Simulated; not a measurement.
# Screening in Bi2Te2Se (R-3m)

How strongly does Bi2Te2Se (R-3m) screen? Routes: perturbation theory and the RPA step of G0W0.

Program: an electronic-structure code. Level of theory: linear response on LDA, plane waves, PAW. Results are calculated unless marked as measured.

## (1) Starting point

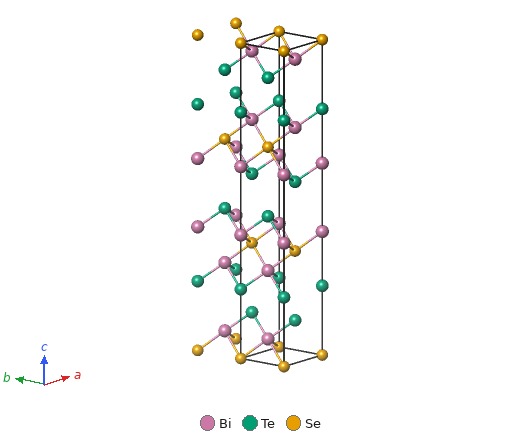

The starting structure, seen from a free direction (bismuth pink, tellurium teal, selenium orange). 1×2×1 cells are drawn. This picture shows the conventional cell, with its axes. Bonds to atoms that aren't drawn are left out. Some periodic images of atoms are drawn too.

Coordinates:

```cif
data_structure
_symmetry_space_group_name_H-M 'R-3m:H'
_symmetry_Int_Tables_number 166
_cell_length_a 4.3219
_cell_length_b 4.3219
_cell_length_c 31.7567
_cell_angle_alpha 90.000
_cell_angle_beta 90.000
_cell_angle_gamma 120.000
_cell_volume 513.72
loop_
_atom_site_label
_atom_site_type_symbol
_atom_site_symmetry_multiplicity
_atom_site_Wyckoff_symbol
_atom_site_fract_x
_atom_site_fract_y
_atom_site_fract_z
_atom_site_occupancy
Bi1 Bi 6 c 0.66667 0.33333 0.94161 1
Te1 Te 6 c 0.33333 0.66667 0.88626 1
Se1 Se 3 a 0.00000 0.00000 0.00000 1
```

The cell and positions are those that the Materials Project relaxed with its own functionals (PBE, PBE+U or r2SCAN), kept fixed. Spin-orbit coupling is left out unless a step names it. The default PAW set here is soft_2. Its files were made with PBE.

## (2) Response to a homogeneous field

ε∞ sets how strongly the crystal screens. Perturbation theory gives it with local fields and without a sum over empty bands.

This step: dielectric response by perturbation theory, LDA, plane waves, PAW.

Contents of input.yaml:

```yaml
crystal:
  lattice:
    - [2.1609687617, 1.2476358963, 10.5855712543]
    - [-2.1609687617, 1.2476358963, 10.5855712543]
    - [0.0, -2.4952717926, 10.5855712543]
  atoms:
    - { symbol: Bi, position: [0.60827876, 0.60827876, 0.60827876] }
    - { symbol: Bi, position: [0.39172124, 0.39172124, 0.39172124] }
    - { symbol: Te, position: [0.21959513, 0.21959513, 0.21959513] }
    - { symbol: Te, position: [0.78040487, 0.78040487, 0.78040487] }
    - { symbol: Se, position: [0.0, 0.0, 0.0] }
kpoints:
  mp_grid: { grid: [6, 6, 6] }
hamiltonian:
  xc: lda
scf:
  occupations: { method: fixed }
dielectric: {}
```

Launch:

```console
dft run input.yaml --threads 3 --pin off --max-ram 92160MiB --backend cuda --events-out ev --progress --plain --runs-dir out --devices 1 --max-vram 13GiB  # rebuilt from the run's record
```

Numbers of over 12 decimals in the logs are rounded to 6 here.

Output:

```text
GPUs: using 1 of 1 available (devices: 1).
Engine: dft, x86_64-unknown-linux-gnu
Pseudopotentials: kind: paw
Pseudopotential: Bi, paw, valence charge 15, recommended cutoff 420 eV (normal), Bi.paw
Pseudopotential: Te, paw, valence charge 16, recommended cutoff 420 eV (normal), Te.paw
Pseudopotential: Se, paw, valence charge 16, recommended cutoff 420 eV (normal), Se.paw
Functional definition: SPW92
  exchange = slater_x
  correlation = pw_c
device memory: the entry about to start is reckoned to put 5.3 GiB on a device that reports 44.6 GiB free (of which the cap on the GPU budget leaves the run 13.0 GiB)
GPU FFT provider: cuFFT
GPU libraries: cuBLAS 13.8.2, cuFFT 12.4.0, cuSOLVER 12.3.4
Crystal: 5 atoms, lattice volume = 171.239 Å³
Basis set: ecut = 420 eV, 3335 PW (Γ), exchange–correlation on 150×150×150 points (8 copies of the dense FFT grid, shifted against one another)
Bands: 47, of which v1, the nominal top of the filled ones, is band 39 counted from 1 (38 counted from 0)
Symmetry: 12 space group operations
k-points: 68 of 216 (irreducible under 2 space group operations, time reversal used)
Non-local potential: Bi, projectors of the file, l = 0: 2, l = 1: 2, l = 2: 2, l = 3: 2
Non-local potential: Te, projectors of the file, l = 0: 2, l = 1: 2, l = 2: 2, l = 3: 2
Non-local potential: Se, projectors of the file, l = 0: 2, l = 1: 2, l = 2: 3, l = 3: 1
PAW form: soft (Blöchl's): semilocal exchange-correlation on the pseudo side does not see the compensation charge
PAW frozen core: Bi, regenerated for the run's functional, and the local potential with it (the file was generated under x = pbe(κ = 0.804, μ = 0.219515), c = pbe(β = 0.066725))
PAW frozen core: Te, regenerated for the run's functional, and the local potential with it (the file was generated under x = pbe(κ = 0.804, μ = 0.219515), c = pbe(β = 0.066725))
PAW frozen core: Se, regenerated for the run's functional, and the local potential with it (the file was generated under x = pbe(κ = 0.804, μ = 0.219515), c = pbe(β = 0.066725))
PAW one-centre angular grid: Bi, 590 points (default); XC on 64 Gauss nodes
PAW one-centre angular grid: Te, 590 points (default); XC on 64 Gauss nodes
PAW one-centre angular grid: Se, 590 points (default); XC on 64 Gauss nodes
Initial density: superposition of atomic densities (neutral atoms: chi_scale 0, normalization atom), corrected by the library's trained network
Initial wavefunctions: pseudopotential atomic-orbital guess
GPU buffer pool allocated for 421875 grid points (all kernels)
GPU transforms: local potential and band sums: pruned to the plane-wave sphere, on 75×75×75
Functional: x = slater, c = lda
SCF iter   1: F=—  HF=-43210.648002 eV  |F-HF|=—  |Δ(HF+E_count)|=         —  Δρ=3.93e-3  dr2=3.14e-2  ethr=1.77e-3  ⟨swp⟩=5.0  Hψ=10690  notcnv=0  defer=350
preconditioner: auto → Resta (q_TF=auto, 2.393 Å⁻¹)  ε∞=4.1  [insulator: Δε(μ)=0.340 eV  Ē_g=8.596 eV  n_scr=44 (ndim 8)  ℏωp=15.0 eV  f_vac=0.050  ε∞_Penn≈4.1]
SCF iter   2: F=—  HF=-43210.640414 eV  |F-HF|=—  |Δ(HF+E_count)|=   7.59e-3  Δρ=2.12e-3  dr2=6.85e-3  ethr=4.02e-5  ⟨swp⟩=3.4  Hψ=4711  notcnv=0  defer=404
SCF iter   3: F=—  HF=-43210.639559 eV  |F-HF|=—  |Δ(HF+E_count)|=   8.54e-4  Δρ=1.06e-3  dr2=2.39e-3  ethr=8.78e-6  ⟨swp⟩=3.0  Hψ=3936  notcnv=0  defer=404
SCF iter   4: F=—  HF=-43210.639336 eV  |F-HF|=—  |Δ(HF+E_count)|=   2.24e-4  Δρ=2.10e-4  dr2=1.47e-4  ethr=3.07e-6  ⟨swp⟩=2.6  Hψ=4910  notcnv=0  defer=404
SCF iter   5: F=—  HF=-43210.639157 eV  |F-HF|=—  |Δ(HF+E_count)|=   1.79e-4  Δρ=7.58e-5  dr2=1.22e-5  ethr=1.88e-7  ⟨swp⟩=2.0  Hψ=5748  notcnv=0  defer=288
SCF iter   6: F=—  HF=-43210.639504 eV  |F-HF|=—  |Δ(HF+E_count)|=   3.47e-4  Δρ=1.87e-5  dr2=9.89e-7  ethr=1.56e-8  ⟨swp⟩=2.0  Hψ=5734  notcnv=0  defer=155
SCF iter   7: F=—  HF=-43210.639504 eV  |F-HF|=—  |Δ(HF+E_count)|=   3.50e-7  Δρ=6.90e-6  dr2=1.39e-7  ethr=1.27e-9  ⟨swp⟩=2.0  Hψ=5682  notcnv=0  defer=155
SCF iter   8: F=—  HF=-43210.639504 eV  |F-HF|=—  |Δ(HF+E_count)|=   2.16e-8  Δρ=1.86e-6  dr2=1.28e-8  ethr=1.79e-10  ⟨swp⟩=2.0  Hψ=5750  notcnv=0  defer=155
SCF iter   9: F=—  HF=-43210.639504 eV  |F-HF|=—  |Δ(HF+E_count)|=   1.03e-9  Δρ=5.73e-7  dr2=6.69e-10  ethr=1.64e-11  ⟨swp⟩=2.5  Hψ=5101  notcnv=0  defer=155
SCF iter  10: F=-43210.639504 eV  HF=-43210.639504 eV  |F-HF|=0.00e0  |Δ(HF+E_count)|=  1.16e-10  Δρ=1.34e-7  dr2=5.13e-11  ethr=1.00e-12  ⟨swp⟩=11.4  Hψ=14512  notcnv=0
SCF 1 converged in 10 iterations: F = -43210.639504 eV  dr2 = 5.13e-11
  greatest PAW one-centre occupation: 1.000 electrons in one spin orbital (limit 2), on the Se atom at site 4 (counted from 0), in its partial waves of l = 2
the response reads at least the filled bands of the reference SCF and the lowest empty band at each k-point, and that SCF's band table does not vouch for those bands. The notice of the band table in this run's record says why
device memory: the entry about to start is reckoned to put 1.3 GiB on a device that reports 54.4 GiB free (of which the cap on the GPU budget leaves the run 12.8 GiB)
NSCF: frozen V_eff on 1 k-points
device memory: the entry about to start is reckoned to put 1.3 GiB on a device that reports 52.7 GiB free (of which the cap on the GPU budget leaves the run 12.8 GiB)
NSCF: frozen V_eff on 1 k-points
device memory: the entry about to start is reckoned to put 1.3 GiB on a device that reports 51.6 GiB free (of which the cap on the GPU budget leaves the run 12.8 GiB)
NSCF: frozen V_eff on 1 k-points
device memory: the entry about to start is reckoned to put 1.3 GiB on a device that reports 51.0 GiB free (of which the cap on the GPU budget leaves the run 12.8 GiB)
NSCF: frozen V_eff on 1 k-points
device memory: the entry about to start is reckoned to put 1.3 GiB on a device that reports 50.9 GiB free (of which the cap on the GPU budget leaves the run 12.8 GiB)
NSCF: frozen V_eff on 1 k-points
device memory: the entry about to start is reckoned to put 0.1 GiB (of the 0.4 GiB reckoned in all, the device holds 0.3 GiB already) on a device that reports 50.9 GiB free (of which the cap on the GPU budget leaves the run 12.8 GiB)
device memory: the entry about to start is reckoned to put 5.1 GiB (of the 5.4 GiB reckoned in all, the device holds 0.3 GiB already) on a device that reports 50.8 GiB free (of which the cap on the GPU budget leaves the run 12.8 GiB)
DFPT response loops at Γ: preconditioner auto → Resta (q_TF=auto, 2.393 Å⁻¹)  ε∞=12.7 (no band partly filled); β = 1.00, the filter's whole step (`scf.mixing.beta` (0.50) is not read by the response loops at its default; to damp them type it under 1.00, their step now; it binds the ground state too); Broyden in place of MSR1
── the response to a field inside a basis, on 10×10×10 k-points: an SCF that follows is theirs, and a resumed run solves both again ──
device memory: the entry about to start is reckoned to put 1.5 GiB on a device that reports 51.2 GiB free (of which the cap on the GPU budget leaves the run 12.8 GiB)
GPU FFT provider: cuFFT
GPU libraries: cuBLAS 13.8.2, cuFFT 12.4.0, cuSOLVER 12.3.4
Bands: 40, of which v1, the nominal top of the filled ones, is band 39 counted from 1 (38 counted from 0)
k-points: 110
Initial density: handed on by an earlier stage of this run
Initial wavefunctions: pseudopotential atomic-orbital guess (no wavefunctions were taken with the density)
GPU buffer pool allocated for 421875 grid points (all kernels)
GPU transforms: band sums: pruned to the plane-wave sphere, on 75×75×75
Eigensolver: Dense (110 Hₖ)
SCF iter   1: F=—  HF=-43210.543292 eV  |F-HF|=—  |Δ(HF+E_count)|=         —  Δρ=2.83e-4  dr2=1.57e-4  ethr=1.00e-1
preconditioner: auto → Resta (q_TF=auto, 2.393 Å⁻¹)  ε∞=6.0  [insulator: Δε(μ)=0.375 eV  Ē_g=6.736 eV  n_scr=44 (ndim 8)  ℏωp=15.0 eV  f_vac=0.048  ε∞_Penn≈6.0]
SCF iter   2: F=—  HF=-43210.543260 eV  |F-HF|=—  |Δ(HF+E_count)|=   3.20e-5  Δρ=1.56e-4  dr2=4.25e-5  ethr=2.01e-7
SCF iter   3: F=—  HF=-43210.543250 eV  |F-HF|=—  |Δ(HF+E_count)|=   9.68e-6  Δρ=4.28e-5  dr2=1.93e-5  ethr=5.44e-8
SCF iter   4: F=—  HF=-43210.543248 eV  |F-HF|=—  |Δ(HF+E_count)|=   2.16e-6  Δρ=1.39e-5  dr2=4.66e-7  ethr=2.47e-8
SCF iter   5: F=-43210.543248 eV  HF=-43210.543248 eV  |F-HF|=9.97e-9  |Δ(HF+E_count)|=   2.26e-8  Δρ=3.71e-6  dr2=3.95e-8  ethr=5.97e-10
SCF 1 converged in 5 iterations: F = -43210.543248 eV  dr2 = 3.95e-8
device memory: the entry about to start is reckoned to put 0.1 GiB (of the 0.6 GiB reckoned in all, the device holds 0.4 GiB already) on a device that reports 50.1 GiB free (of which the cap on the GPU budget leaves the run 12.5 GiB)
device memory: the entry about to start is reckoned to put 8.7 GiB on a device that reports 49.9 GiB free (of which the cap on the GPU budget leaves the run 12.0 GiB)
DFPT response loops at Γ: mixed as the last ones told, above
SCF converged after 10 iterations
Free energy (F): -43210.639504 eV
Harris-Foulkes:  -43210.639504 eV  (|F-HF|=0.00e0)
Internal energy: -43210.639504 eV  (E = F + TS)
E sigma→0 (E₀):  -43210.639504 eV
Fermi energy:    7.644776 eV
--- Per-component energies (eV) ---
  E_band       = -1198.612114
  E_kinetic    = 1084.881143
  E_local      = -9075.459464  (includes V_loc(G=0)·N_el)
  E_nonlocal   = -68.467525
  E_hartree    = 4293.586468
  E_xc         = -652.256310
  E_vxc        = -597.170340  (∫ρ·V_xc dr)
  E_paw        = -31551.941315  (= ΣΔE_a)
  E_vpaw       = -1129.566566  (= ΣTr[D̂ρ^β])
  E_aug_tail   = -0.002027  (compensation charges beyond the density's cutoff)
  E_ewald      = -7244.545389
  E_core_change = 3.564915  (= ΣΔE_core)
  E_smearing   = -0.000000  (= −TS)
  E_closure    = -0.000000  (closes the sum)
  Σ components = -43210.639504   (vs F -43210.639504, Δ=0.00e0)
--- Band table (eV; the first three rows and the last of 68) ---
  k-point 0: bands = [... 35 lower, 6.6438, 7.0582, 7.0582, 7.6448, 8.0143, 9.0050, 9.0050, 9.7985, ... 4 higher]
  k-point 1: bands = [... 35 lower, 6.7007, 6.7995, 6.9345, 7.1684, 8.9635, 9.5572, 9.5620, 10.0218, ... 4 higher]
  k-point 2: bands = [... 35 lower, 5.7461, 6.6033, 6.9019, 7.1311, 8.7666, 9.6941, 9.9899, 10.6216, ... 4 higher]
  k-point 67: bands = [... 35 lower, 6.7227, 6.9496, 6.9496, 7.0978, 8.4394, 9.1650, 9.1650, 9.6920, ... 4 higher]
--- Dielectric response (ions clamped): 3 representative field directions + reference, inside a basis on a mesh of 1000 k-points (Σ response iterations 18) ---
  ε∞ (high-frequency dielectric tensor):
       25.437887     0.000000     0.000000
        0.000000    25.437887    -0.000000
        0.000000     0.000000    14.037730
  Born effective charges Z* (e; rows j = field, columns β = displacement):
    site 0:
         6.36175    0.00000    0.00000
         0.00000    6.36175   -0.00000
         0.00000    0.00000    2.08021
    site 1:
         6.36175    0.00000    0.00000
         0.00000    6.36175   -0.00000
        -0.00000    0.00000    2.08021
    site 2:
        -3.51464    0.00000    0.00000
         0.00000   -3.51464    0.00000
        -0.00000    0.00000   -0.59859
    site 3:
        -3.51464    0.00000   -0.00000
         0.00000   -3.51464    0.00000
        -0.00000    0.00000   -0.59859
    site 4:
        -5.69422    0.00000    0.00000
         0.00000   -5.69422   -0.00000
        -0.00000   -0.00000   -2.96324
  Z* charge neutrality: 1.387e-2 e pre-enforcement
  solved inside a basis spanned on kpoints, on 10×10×10 k-points transformed towards the longest dipole: ε∞ is read to err by 1.4e-1, Z* by 6.3e-2 e (field_mesh: kpoints solves on kpoints); Z* is corrected for what the basis lacks
```

Wall time 1.7 min (1 × NVIDIA H100 80GB HBM3 (shared by 6 runs) with 3 threads of AMD EPYC 7R13 (Zen 3), shared host); peak memory 4.5 GiB.

In the SCF lines HF is the Harris–Foulkes energy and dr2 the Hartree energy of the density residual, in eV; the loop may stop once dr2 is under the threshold and the program's other checks hold. Hψ counts applications of the Hamiltonian.

Numbers from this step:

* stated error of ε∞: 0.14

One over ε∞ averages 0.05, well under the quarter of exact exchange in PBE0, which by this rule of thumb may open the gap too far.

High-frequency dielectric tensor:

```
25.44  0.00  0.00
 0.00 25.44  0.00
 0.00  0.00 14.04
```

Born effective charge (e), principal values of the symmetric part by kind of site:

```tsv
atom	atoms with these values	low	middle	high	mean
Bi1	2	2.08	6.36	6.36	4.93
Te3	2	-3.51	-3.51	-0.60	-2.54
Se5	1	-5.69	-5.69	-2.96	-4.78
```

In full for Te3:

```
-3.51  0.00  0.00
 0.00 -3.51  0.00
 0.00  0.00 -0.60
```

## (3) RPA screening from the G0W0 run

Now the one-shot GW correction: screening in the RPA, then the self-energy of the levels asked for.

This step: G0W0 on LDA, plane waves, PAW.

Edit input.yaml of step 2 so:

```diff
@@ -12,3 +12,3 @@
 kpoints:
-  mp_grid: { grid: [6, 6, 6] }
+  mp_grid: { grid: [4, 4, 4] }
 hamiltonian:
@@ -17,2 +17,7 @@
   occupations: { method: fixed }
-dielectric: {}
+gw:
+  n_empty_bands: 1018
+  ecut_chi: 190.0
+  qp_bands: [v2, c2]
+  qp_kpoints: band_edges
+  screening: { model: contour_deformation }
```

Output:

```text
GPUs: using 1 of 1 available (devices: 1).
[...]
GPU FFT provider: cuFFT
GPU libraries: cuBLAS 13.8.2, cuFFT 12.4.0, cuSOLVER 12.3.4
Crystal: 5 atoms, lattice volume = 171.239 Å³
Basis set: ecut = 420 eV, 3335 PW (Γ)
Bands: 47, of which v1, the nominal top of the filled ones, is band 39 counted from 1 (38 counted from 0)
[... 1 set-up line as in the run before ...]
[...]
k-points: 13 of 64
[...]
11    41      9.5233    -9.3330    -3.4974   -12.9548  0.7682     9.6474     9.6476  root
    12    38      6.9529   -15.7977     1.0680   -14.3594  0.7335     6.6106     6.5826  root ?
    12    39      7.0980   -14.6016     0.3188   -14.0702  0.7406     6.8881     6.8855  root
    12    40      8.4449   -10.1941    -3.2338   -13.4913  0.7536     8.5083     8.5082  root
    12    41      9.1672   -10.2183    -3.4093   -13.7418  0.7540     9.2813     9.2814  root
[key lines of the parts left out:]
SCF converged after 8 iterations
Free energy (F): -43210.629585 eV
Fermi energy:    7.648155 eV
```

Wall time 2.9 min (1 × NVIDIA H100 80GB HBM3 (shared by 6 runs) with 3 threads); peak memory 4.2 GiB; 5 min of CPU time.

Numbers from this step:

| Quantity | Value |
| --- | --- |
| bands summed | 1057 |
| RPA ε∞ on this mesh (eigenvalues) | 24.32, 29.97, 29.97 |
| plane waves in the screening matrix | 1001 |
| G0W0 gap on the mesh | 0.7884 eV |
| k of the valence top | 0, 0, 0 |
| k of the conduction bottom | 0, 0, 0 |
| starting gap on the mesh | 0.3676 eV |
| least direct G0W0 gap on the computed points | 0.7884 eV |

The gap on the mesh goes from 0.37 eV to 0.79 eV, a correction of +0.42 eV. The program marks an edge row as in doubt. Between the two edge states, bare exchange in place of the xc potential would open the gap by 3.45 eV, and correlation takes back 3.03 eV.

Mean over the mesh in bins of 0.25 1/Å. Table of static inverse dielectric function, diagonal by length of q+G:

```tsv
length of q+G (Å⁻¹)	static inverse dielectric function, diagonal
0.22	0.0850
1.01	0.318
1.75	0.571
2.51	0.742
3.26	0.846
4.01	0.918
4.76	0.953
5.50	0.972
6.25	0.984
6.97	0.991
```

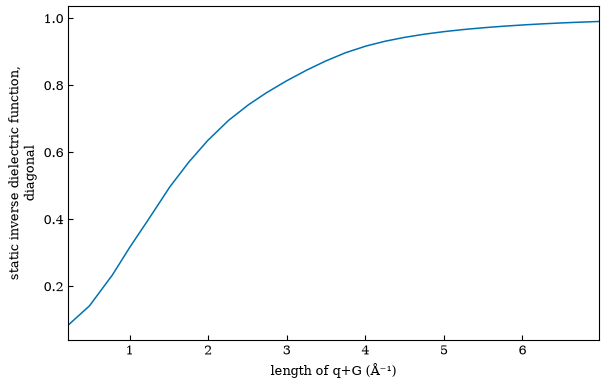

Static inverse dielectric function, diagonal, plotted against length of q+G.

## (4) The values together

Times are wall times on 1 × NVIDIA H100 80GB HBM3 (shared by 6 runs) with 3 threads of AMD EPYC 7R13 (Zen 3), shared host, good to a factor of about two.

```tsv
method	mesh	ε∞, low	middle	high	mean	time
perturbation theory (local fields and xc kernel)	6×6×6 (response on 1000 points)	14.04	25.44	25.44	21.64	1.7 min
RPA with local fields, on the GW mesh	4×4×4	24.32	29.97	29.97	28.09	2.9 min
```

## (5) Outcome

```json
{
  "perturbation theory (local fields and xc kernel)": "14.04, 25.44, 25.44",
  "RPA with local fields, on the GW mesh": "24.32, 29.97, 29.97"
}
```

Mean Born effective charge: Bi1 4.93, Te3 -2.54, Se5 -4.78 e. The RPA values on the 4×4×4 mesh average 1.30 times those of perturbation theory (means 28.09 and 21.64, which can hide unlike anisotropies). Without the xc kernel RPA should lie a little lower; it lies higher here. Perturbation theory sums its response on a denser mesh of its own, so the coarser sum of the GW run is the likely cause. Ions are clamped, so the lattice part of the static constant is not in these numbers.

[Paths, hosts, dates, memory and timing lines, banners, echoed tables and standing remarks are left out of the program output.]

[Logs are printed without paths, hosts, clocks, repeated set-up lines and the standing remarks that a program may print on its own settings, such as how far it seeks lower states.]

[Runs of the session that timed out or met a known fault of the program may be left out.]

[Cells called generated may have been cut or substituted from an entry of the Crystallography Open Database or the Materials Project.]

[Hosts, paths, dates, database ids (printed as entryN), source tags and the programs' standing remarks are cut or masked in the printed files.]
